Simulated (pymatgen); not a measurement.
# Reading strain from powder lines: ScAgP₂Se₆

ScAgP₂Se₆ (space group P3̄1c, No. 163), with a = 6.535 Å and c = 15.169 Å (computed by DFT). Kinematic patterns for X-rays of 1 Å, computed for this cell and for copies with all axes scaled by −1.0 % and +1.0 %.

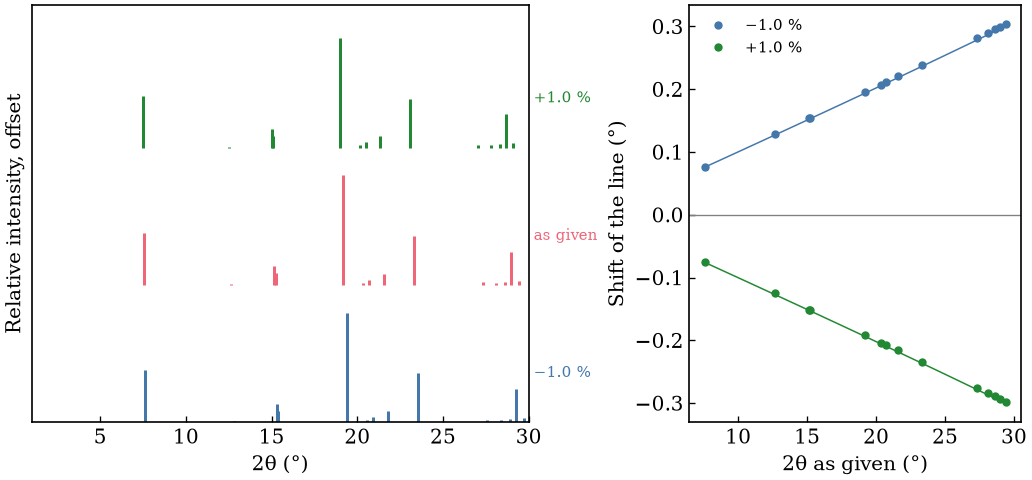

When every axis shrinks by 1.0 %, (002) at 7.56° moves by 0.08° and (31̄3) at 29.41° by 0.30°. Differentiating Bragg's law gives Δ(2θ) = −2 tan θ · Δd/d (the curves on the right), so the same strain shifts lines at high angles most. That's why lattice constants are best taken from them. The run says nothing on whether this crystal structure is the stable one.

Wall times of the underlying runs (pymatgen, X-ray powder pattern, ScAgP2Se6): 3 runs, 2.9 to 5.2 s each, on 1 thread of Arm Neoverse N1, shared host.
